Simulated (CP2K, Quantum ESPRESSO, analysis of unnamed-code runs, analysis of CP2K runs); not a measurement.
# H_i (8-fold void) in LiF (Fm-3m): how far do the levels depend on the basis and the functional? (CP2K), part 2 of 2

We place the charge-transition levels of H_i (8-fold void) in LiF (Fm-3m) with atom-centred orbitals, then repeat the energies at other levels of method to see what holds. Model: a cell of 64 host atoms with 1 H put in.

CP2K 2026.2; CP2K Gaussian and plane waves DFT, PBEsol, SR-DZVP basis, GTH potentials; charged supercells in a uniform background, point-charge correction with alignment at far sites; the defect is named by its starting site, which the atom put in leaves on relaxing, at some charges or all; energies and band edges count from a defect-free reference that was run again at each level.

So far. Step 2 (Band edges): The gap at this level is 8.50 eV.

## 3. Relaxing each charge state (continued)

Level of this step: CP2K Gaussian and plane waves DFT, PBEsol, SR-DZVP basis, GTH potentials; relaxation of all atoms of a defect supercell (CP2K).

Step by step (22 of 34):

| step | energy less that of the first step (eV) |
| --- | --- |
| 0 | 0.0000 |
| 2 | -0.5941 |
| 3 | -0.6608 |
| 5 | -0.7156 |
| 6 | -0.7301 |
| 8 | -0.7166 |
| 9 | -0.7421 |
| 11 | -0.7458 |
| 13 | -0.7432 |
| 14 | -0.7035 |
| 16 | -0.7208 |
| 17 | -0.7443 |
| 19 | -0.7414 |
| 20 | -0.6849 |
| 22 | -0.7270 |
| 24 | -0.3882 |
| 25 | -0.7395 |
| 27 | -0.7449 |
| 28 | -0.7484 |
| 30 | -0.7495 |
| 31 | -0.7497 |
| 33 | -0.8023 |

The atoms that moved most (Å, the mean shift of all atoms taken out):

| atom | dx | dy | dz | length |
| --- | --- | --- | --- | --- |
| F54 | -0.128 | 0.135 | -0.157 | 0.243 |
| F55 | 0.120 | -0.136 | -0.161 | 0.242 |
| F56 | 0.122 | 0.166 | 0.124 | 0.241 |
| Li52 | 0.130 | 0.126 | -0.103 | 0.208 |
| F53 | -0.073 | -0.103 | 0.139 | 0.188 |
| Li51 | 0.143 | -0.072 | 0.095 | 0.186 |
| Li49 | -0.078 | -0.089 | -0.141 | 0.184 |
| Li50 | -0.021 | 0.123 | 0.029 | 0.129 |

Neighbours of H65 at the end:

| atom | distance (Å) |
| --- | --- |
| Li49 | 1.870 |
| Li51 | 1.871 |
| Li50 | 1.878 |
| Li52 | 1.918 |
| F53 | 1.942 |
| F54 | 1.961 |
| F56 | 1.962 |
| F55 | 1.962 |

Energies on the run's own zero. States near gap, by row:

| spin | k | band | energy (eV) | filled by count |
| --- | --- | --- | --- | --- |
| up | 0 | 157 | -0.8411 | 1 |
| up | 0 | 158 | -0.6602 | 1 |
| up | 0 | 159 | -0.6591 | 1 |
| up | 0 | 160 | -0.6582 | 1 |
| up | 0 | 161 | 2.792 | 1 |
| up | 0 | 162 | 8.04 | 0 |
| up | 0 | 163 | 9.973 | 0 |
| up | 0 | 164 | 9.976 | 0 |
| up | 0 | 165 | 9.983 | 0 |
| down | 0 | 156 | -0.8221 | 1 |
| down | 0 | 157 | -0.8206 | 1 |
| down | 0 | 158 | -0.6371 | 1 |
| down | 0 | 159 | -0.6366 | 1 |
| down | 0 | 160 | -0.6279 | 1 |
| down | 0 | 161 | 5.008 | 0 |
| down | 0 | 162 | 8.099 | 0 |
| down | 0 | 163 | 10.01 | 0 |
| down | 0 | 164 | 10.01 | 0 |

The states that were run, at the zone centre alone, on 1 thread of Arm Neoverse V2, shared host:

| charge | moment (μB) | outcome | structures computed | largest displacement of a host atom from its site (Å) | lowest empty less highest filled level (eV) |
| --- | --- | --- | --- | --- | --- |
| −1 | 0 | converged | 16 | 0.48 | 4.39 |
| +1 | 0 | converged | 25 | 0.39 | 8.32 |
| 0 | 1 | converged | 34 | 0.23 | 2.22 |

Against the host's sites the lattice moves most at charge −1 (0.48 Å); the smallest move among the states is 0.23 Å.

At charge +1 the atom put in ends 0.90 Å from where it was put, so the defect's name tells the start alone.

## 4. Corrections and levels

A charged cell interacts with its images and the background. The point-charge term, screened by the static dielectric constant, takes that out, and the potential far from the defect is aligned with the host's. Chemical potentials: F (F2 molecule), H (H2 molecule) and Li (bcc), run alike.

By state, in eV; the first energy still holds the atoms taken out or put in:

| charge | moment (μB) | energy over the host, electrons at the valence top | point-charge term | potential shift at far sites | its spread | correction |
| --- | --- | --- | --- | --- | --- | --- |
| −1 | 0 | -7.343 | 0.266 | -0.032 | 0.047 | 0.298 |
| 0 | 1 | -12.008 | 0.000 | - | - | 0.000 |
| +1 | 0 | -18.217 | 0.266 | 0.009 | 0.066 | 0.275 |

Potentials at atomic sites for charge −1, some of the atoms; distances and the model charge refer to the site on which the defect was built:

| atom | distance from that site (Å) | potential less the host's (eV) | point-charge model (eV) |
| --- | --- | --- | --- |
| Li51 | 1.689 | 0.747 | 0.391 |
| F53 | 2.207 | 0.390 | 0.188 |
| F38 | 3.379 | -0.075 | -0.009 |
| Li36 | 3.398 | -0.121 | -0.011 |
| F64 | 3.430 | -0.013 | -0.013 |
| Li58 | 3.469 | -0.111 | -0.016 |
| Li2 | 4.438 | -0.186 | -0.089 |
| Li1 | 4.480 | -0.146 | -0.091 |
| F48 | 4.516 | -0.111 | -0.093 |
| F29 | 4.568 | -0.091 | -0.094 |
| F16 | 5.312 | -0.096 | -0.130 |

Over the charge states the far sites scatter by a standard deviation of up to 0.07 eV about the model once its mean shift is taken off, which is the uncertainty of the alignment.

Limit set by the element alone; other compounds of these elements are not counted. Chemical potentials from the elements' reference states: F 0.00 eV, Li -5.92 eV, H 0.00 eV. Formation energy by charge state (F-rich; gap 8.50 eV):

| charge | at valence top (eV) | at conduction bottom (eV) | correction included (eV) |
| --- | --- | --- | --- |
| +1 | -2.42 | 6.09 | 0.28 |
| 0 | 3.52 | 3.52 | 0.00 |
| −1 | 8.48 | -0.02 | 0.30 |

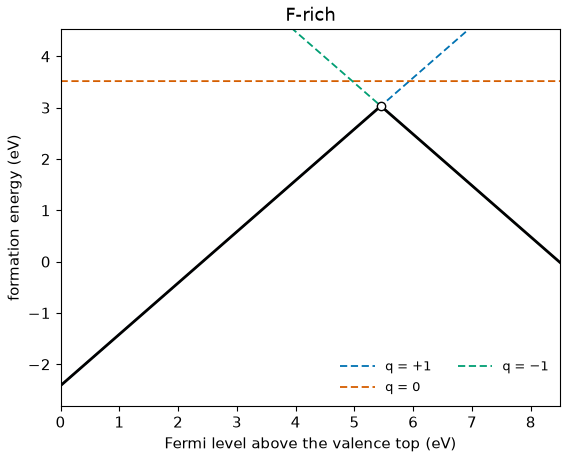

Formation energy against Fermi level; the thick line follows the lowest charge state and circles mark the transition levels.

Limit set by the element alone; other compounds of these elements are not counted. Chemical potentials from the elements' reference states: Li 0.00 eV, F -5.92 eV, H 0.00 eV. Formation energies (Li-rich), with the Fermi level at the valence top and at the conduction bottom (gap 8.50 eV):

| charge | at valence top (eV) | at conduction bottom (eV) | correction included (eV) |
| --- | --- | --- | --- |
| +1 | -2.42 | 6.09 | 0.28 |
| 0 | 3.52 | 3.52 | 0.00 |
| −1 | 8.48 | -0.02 | 0.30 |

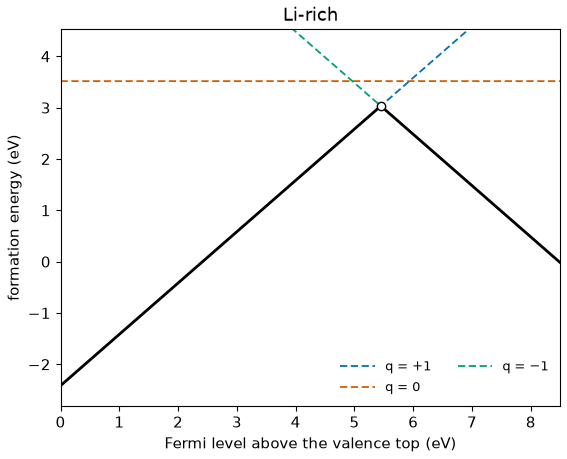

Formation energy against Fermi level; the thick line follows the lowest charge state and circles mark the transition levels.

So at this level: (+1/0) at 5.93 eV (6.21 without the correction) and (0/−1) at 4.96 eV (4.67 without the correction), in a gap of 8.50 eV. Charge 0 is not the lowest at any Fermi level, so the levels next to it are not crossed: the charge changes at (+1/−1), 5.45 eV. At the zone centre alone a defect band is sampled at one point, which in cells of this size can move these levels by tenths of an eV or more.

## 5. CP2K, HSE06, UZH-DZVP, ADMM, Γ

PBEsol makes the gap too small and spreads bound carriers. HSE06 mixes in exact exchange, which the auxiliary density matrix method (ADMM) makes affordable here, with the basis and potentials made for hybrids (UZH-DZVP); a short PBE run supplies the starting orbitals and screens the integrals. The structures are kept, so only the electrons respond.

defect.inp

```
&GLOBAL
  PROJECT defect
  RUN_TYPE ENERGY
  PRINT_LEVEL LOW
&END GLOBAL
&FORCE_EVAL
  METHOD QS
  &DFT
    BASIS_SET_FILE_NAME BASIS_MOLOPT_UZH
    BASIS_SET_FILE_NAME BASIS_ADMM_UZH
    POTENTIAL_FILE_NAME POTENTIAL_UZH
    CHARGE 1
    &AUXILIARY_DENSITY_MATRIX_METHOD
      ADMM_TYPE ADMM2
      EXCH_CORRECTION_FUNC PBEX
    &END AUXILIARY_DENSITY_MATRIX_METHOD
    WFN_RESTART_FILE_NAME start-RESTART.wfn
    &MGRID
      CUTOFF 500
      REL_CUTOFF 45
      NGRIDS 5
    &END MGRID
    &QS
      METHOD GPW
      MIN_PAIR_LIST_RADIUS -1
      EPS_DEFAULT 1.0E-10
    &END QS
    &SCF
      SCF_GUESS RESTART
      EPS_SCF 1.0E-6
      MAX_SCF 16
      &OT ON
        MINIMIZER DIIS
        PRECONDITIONER FULL_SINGLE_INVERSE
        ENERGY_GAP 0.001
      &END OT
      &OUTER_SCF ON
        EPS_SCF 1.0E-6
        MAX_SCF 12
      &END OUTER_SCF
    &END SCF
    &XC
      &XC_FUNCTIONAL
        &HYB_GGA_XC_HSE06
        &END HYB_GGA_XC_HSE06
      &END XC_FUNCTIONAL
      &HF
        FRACTION 0.25
        &SCREENING
          EPS_SCHWARZ 1.0E-6
          SCREEN_ON_INITIAL_P T
        &END SCREENING
        &MEMORY
          MAX_MEMORY 1265
        &END MEMORY
        &INTERACTION_POTENTIAL
          POTENTIAL_TYPE SHORTRANGE
          OMEGA 0.11
        &END INTERACTION_POTENTIAL
      &END HF
    &END XC
    &PRINT
      &MULLIKEN ON
        &EACH
          QS_SCF 0
          GEO_OPT 0
          CELL_OPT 0
          MD 0
        &END EACH
        ADD_LAST NUMERIC
      &END MULLIKEN
      &MO_CUBES ON
        NHOMO 8
        NLUMO 5
        WRITE_CUBE F
        &EACH
          QS_SCF 0
          GEO_OPT 0
          CELL_OPT 0
          MD 0
        &END EACH
        ADD_LAST NUMERIC
      &END MO_CUBES
      &E_DENSITY_CUBE ON
        STRIDE 2 2 2
        &EACH
          QS_SCF 0
          GEO_OPT 0
          CELL_OPT 0
          MD 0
        &END EACH
        ADD_LAST NUMERIC
      &END E_DENSITY_CUBE
      &V_HARTREE_CUBE ON
        STRIDE 2 2 2
        &EACH
          QS_SCF 0
          GEO_OPT 0
          CELL_OPT 0
          MD 0
        &END EACH
        ADD_LAST NUMERIC
      &END V_HARTREE_CUBE
    &END PRINT
  &END DFT
  &SUBSYS
    &CELL
      A 8.1668544000 0.0000000000 0.0000000000
      B 0.0000000000 8.1668544000 0.0000000000
      C 0.0000000000 0.0000000000 8.1668544000
      PERIODIC XYZ
    &END CELL
    &COORD
      Li  0.0094380000 0.0165080000 -0.0004950000
      Li  0.0037150000 2.0241280000 2.0513320000
[... 48 atom lines left out ...]
      Li  6.1289230000 3.9641520000 2.0486230000
[... 1 atom line left out ...]
      F   4.0482190000 4.0471510000 2.0772950000
      F   4.2887450000 6.0011870000 0.2040630000
      F   6.1291130000 4.0773340000 -0.0078300000
      F   5.9178000000 6.0002250000 1.8391580000
[... 8 atom lines left out ...]
      H   5.1048640000 5.9629940000 1.0214060000
    &END COORD
    &KIND Li
      BASIS_SET DZVP-MOLOPT-PBE0-GTH-q3
      POTENTIAL GTH-PBE0-q3
      BASIS_SET AUX_FIT admm-dz-q3
    &END KIND
    &KIND F
      BASIS_SET DZVP-MOLOPT-PBE0-GTH-q7
      POTENTIAL GTH-PBE0-q7
      BASIS_SET AUX_FIT admm-dz-q7
    &END KIND
    &KIND H
      BASIS_SET DZVP-MOLOPT-PBE0-GTH-q1
      POTENTIAL GTH-PBE0-q1
      BASIS_SET AUX_FIT admm-dz-q1
    &END KIND
    &PRINT
      &ATOMIC_COORDINATES ON
      &END ATOMIC_COORDINATES
      &CELL ON
      &END CELL
    &END PRINT
  &END SUBSYS
  &PRINT
    &FORCES ON
    &END FORCES
  &END PRINT
&END FORCE_EVAL
```

start.inp

```
&GLOBAL
  PROJECT start
  RUN_TYPE ENERGY
  PRINT_LEVEL LOW
&END GLOBAL
&FORCE_EVAL
  METHOD QS
  &DFT
    BASIS_SET_FILE_NAME BASIS_MOLOPT_UZH
    BASIS_SET_FILE_NAME BASIS_ADMM_UZH
    POTENTIAL_FILE_NAME POTENTIAL_UZH
    CHARGE 1
    &MGRID
      CUTOFF 500
      REL_CUTOFF 45
      NGRIDS 5
    &END MGRID
    &QS
      METHOD GPW
      EPS_DEFAULT 1.0E-10
    &END QS
    &SCF
      SCF_GUESS ATOMIC
      EPS_SCF 1.0E-4
      MAX_SCF 16
      &OT ON
        MINIMIZER DIIS
        PRECONDITIONER FULL_ALL
        ENERGY_GAP 0.001
      &END OT
      &OUTER_SCF ON
        EPS_SCF 1.0E-4
        MAX_SCF 12
      &END OUTER_SCF
    &END SCF
    &XC
      &XC_FUNCTIONAL PBE
      &END XC_FUNCTIONAL
    &END XC
    &PRINT
      &MULLIKEN ON
        &EACH
          QS_SCF 0
          GEO_OPT 0
          CELL_OPT 0
          MD 0
        &END EACH
        ADD_LAST NUMERIC
      &END MULLIKEN
      &MO_CUBES ON
        NHOMO 8
        NLUMO 5
        WRITE_CUBE F
        &EACH
          QS_SCF 0
          GEO_OPT 0
          CELL_OPT 0
          MD 0
        &END EACH
        ADD_LAST NUMERIC
      &END MO_CUBES
    &END PRINT
  &END DFT
  &SUBSYS
    &CELL
      A 8.1668544000 0.0000000000 0.0000000000
      B 0.0000000000 8.1668544000 0.0000000000
      C 0.0000000000 0.0000000000 8.1668544000
      PERIODIC XYZ
    &END CELL
    &COORD
      Li  0.0094380000 0.0165080000 -0.0004950000
      Li  0.0037150000 2.0241280000 2.0513320000
[... 48 atom lines left out ...]
      Li  6.1289230000 3.9641520000 2.0486230000
[... 1 atom line left out ...]
      F   4.0482190000 4.0471510000 2.0772950000
      F   4.2887450000 6.0011870000 0.2040630000
      F   6.1291130000 4.0773340000 -0.0078300000
      F   5.9178000000 6.0002250000 1.8391580000
[... 8 atom lines left out ...]
      H   5.1048640000 5.9629940000 1.0214060000
    &END COORD
    &KIND Li
      BASIS_SET DZVP-MOLOPT-PBE0-GTH-q3
      POTENTIAL GTH-PBE0-q3
    &END KIND
    &KIND F
      BASIS_SET DZVP-MOLOPT-PBE0-GTH-q7
      POTENTIAL GTH-PBE0-q7
    &END KIND
    &KIND H
      BASIS_SET DZVP-MOLOPT-PBE0-GTH-q1
      POTENTIAL GTH-PBE0-q1
    &END KIND
    &PRINT
      &ATOMIC_COORDINATES ON
      &END ATOMIC_COORDINATES
      &CELL ON
      &END CELL
    &END PRINT
  &END SUBSYS
  &PRINT
    &FORCES ON
    &END FORCES
  &END PRINT
&END FORCE_EVAL
```

Run with:

```console
$ OMP_NUM_THREADS=1 cp2k.psmp -i start.inp -o start.out
$ OMP_NUM_THREADS=1 cp2k.psmp -i defect.inp -o defect.out
```

Numbers of over 12 decimals in the logs are rounded to 6 here.

Output:

```text
CP2K| version string:                                       CP2K version 2026.2
 CP2K| Input file name                                                defect.inp

[...]
GLOBAL| Basis set file name                                    BASIS_MOLOPT_UZH
 GLOBAL| Potential file name                                       POTENTIAL_UZH
[...]
GLOBAL| Project name                                                     defect
 GLOBAL| Run type                                                         ENERGY
[...]
GLOBAL| Total number of message passing processes                             1
 GLOBAL| Number of threads for this process                                    1
[...]
CELL| Volume [angstrom^3]:                                           544.708859
 CELL| Vector a [angstrom]:       8.167     0.000     0.000   |a| =     8.166854
 CELL| Vector b [angstrom]:       0.000     8.167     0.000   |b| =     8.166854
 CELL| Vector c [angstrom]:       0.000     0.000     8.167   |c| =     8.166854
 CELL| Angle (b,c), alpha [degree]:                                    90.000000
 CELL| Angle (a,c), beta  [degree]:                                    90.000000
 CELL| Angle (a,b), gamma [degree]:                                    90.000000
 CELL| Numerically orthorhombic:                                             YES
 CELL| Periodicity                                                           XYZ

[...]
TOTAL NUMBERS AND MAXIMUM NUMBERS

  Total number of            - Atomic kinds:                                   3
                             - Atoms:                                         65
                             - Shell sets:                                    65
[...]
Hartree-Fock Exchange energy:                               -42.036967

  Total energy:                                             -1019.101223

  outer SCF iter =    1 RMS gradient =   0.85E-06 energy =      -1019.1012228673
  outer SCF loop converged in   1 iterations or    9 steps

 The electron density is written in Cube    file format to the file:

 defect-ELECTRON_DENSITY-1_0.cube

 !-----------------------------------------------------------------------------!
                     Mulliken Population Analysis

 #  Atom  Element  Kind  Atomic population                           Net charge
       1     Li       1          2.249516                              0.750484
       2     Li       1          2.241169                              0.758831
       3     Li       1          2.250211                              0.749789
[...]
64     F        2          7.742458                             -0.742458
      65     H        3          0.733424                              0.266576
 # Total charge                            320.000000                  1.000000

 !-----------------------------------------------------------------------------!

  Eigenvalues of the occupied subspace spin            1
 ---------------------------------------------
      -1.68041539     -1.67963520     -1.67209183     -1.67061797
      -1.67013088     -1.66972671     -1.66916396     -1.66819446
      -1.66745319     -1.66613178     -1.66576285     -1.66546188
[...]
-0.08168767     -0.07744307     -0.07725557     -0.07660572
 Fermi Energy [eV] :   -2.084548

  Using OT eigensolver for additional unoccupied orbitals spin            1
  Lowest Eigenvalues of the unoccupied subspace spin            1
 -----------------------------------------------------
 OT| Eigensolver reached convergence in 205 iterations
       0.30838929      0.37544029      0.39061238      0.40038735
       0.40218543

 HOMO - LUMO gap [eV] :   10.476247

 ENERGY| Total FORCE_EVAL ( QS ) energy [hartree]          -1019.101223
```

Hardware: 1 thread of Arm Neoverse V2, shared host.

By state, in eV; the first energy still holds the atoms taken out or put in:

| charge | moment (μB) | energy over the host, electrons at the valence top | point-charge term | potential shift at far sites | its spread | correction |
| --- | --- | --- | --- | --- | --- | --- |
| −1 | 0 | -6.305 | 0.266 | -0.038 | 0.046 | 0.304 |
| 0 | 1 | -12.188 | 0.000 | - | - | 0.000 |
| +1 | 0 | -19.528 | 0.266 | 0.017 | 0.067 | 0.282 |

Against the first level the gap goes from 8.50 to 10.68 eV, and the level that moves most, (0/−1), from 4.96 to 6.19 eV; counted from the conduction bottom it moves by 0.95 eV, so it follows the conduction band more closely, by this count alone (no common zero is set between the two levels of method). Charge 0 is not the lowest at any Fermi level, so the levels next to it are not crossed: the charge changes at (+1/−1), 6.62 eV.

## 6. Side by side

Gap and levels in eV, each above its own valence top:

| level of method | gap | (+1/0) | (0/−1) | runs |
| --- | --- | --- | --- | --- |
| CP2K, PBEsol, SR-DZVP, Γ | 8.50 | 5.93 | 4.96 | relaxations |
| CP2K, HSE06, UZH-DZVP, ADMM, Γ | 10.68 | 7.06 | 6.19 | single points |

Formation energies in eV with the Fermi level at the valence top and the elements as references, each run at its own level:

| level of method | +1 | 0 | −1 |
| --- | --- | --- | --- |
| CP2K, PBEsol, SR-DZVP, Γ | -2.42 | 3.52 | 8.48 |
| CP2K, HSE06, UZH-DZVP, ADMM, Γ | -3.36 | 3.69 | 9.88 |

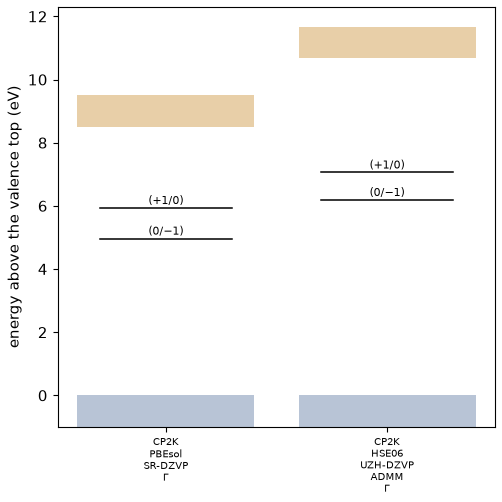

Transition levels between the valence band (below) and the conduction band (above), by level of method.

## 7. Results

```
gap of the host (CP2K, PBEsol)                         : 8.50 eV
gap with HSE06                                         : 10.68 eV
level (plus 1/minus 1), CP2K, PBEsol, SR-DZVP, Γ       : 5.45 eV above the valence top
level (plus 1/minus 1), CP2K, HSE06, UZH-DZVP, ADMM, Γ : 6.62 eV above the valence top
```

In words: At the level trusted most (CP2K, HSE06, UZH-DZVP, ADMM, Γ) the charge changes at 6.62 eV (+1/−1) above the valence top, in a gap of 10.68 eV. HSE06, with its own basis and potentials, opens the gap by 2.18 eV, and the levels move by 1.12 to 1.22 eV against the valence top (levels between neighbouring charges, crossed or not); a relaxation under the hybrid, not done here, would move them further. CP2K warns that the screened exchange reaches further than half the cell and that total energies may suffer; neither this nor the small auxiliary basis was tested against a larger cell or plane waves, so the hybrid's gap and levels are rough. The formation energy turns negative for some Fermi levels (F-rich), which would push the Fermi level away from there. The formation energy turns negative for some Fermi levels (Li-rich), which would push the Fermi level away from there. Only the charges −1, 0 and +1 were placed; others may be stable too. With its standard share of exact exchange, a screened hybrid still makes the gap of so wide-gap an insulator too small, which bears on the distance of the levels from both edges. What this leaves open: sampling at the zone centre alone can move energies of charged and open-shell states by tenths of an eV or more in cells of this size; the images are only 8.2 Å apart; where a gas molecule sets a chemical potential or the host's formation energy, its binding is uncorrected.

[Logs are printed without paths, hosts, clocks, repeated set-up lines and the standing remarks that a program may print on its own settings, such as how far it seeks lower states.]

[Hosts, paths, dates, database ids (printed as entryN), source tags and the programs' standing remarks are cut or masked in the printed files.]

[For some hosts the program warned that the k-mesh of the response run may be too coarse for force constants and the static dielectric constant; such warnings are not shown here.]

[Charge tables in the logs are Mulliken or Hirshfeld populations, whose sizes and signs can differ; where basis functions stand at a vacancy, SIESTA counts their charge against the missing atom's valence.]

[In relaxation paths of CP2K, step 0 can be the structure after the first move, since the trajectory file begins there, and the last row can be the final structure solved once more.]

[This study's Quantum ESPRESSO runs used version 7.5.]
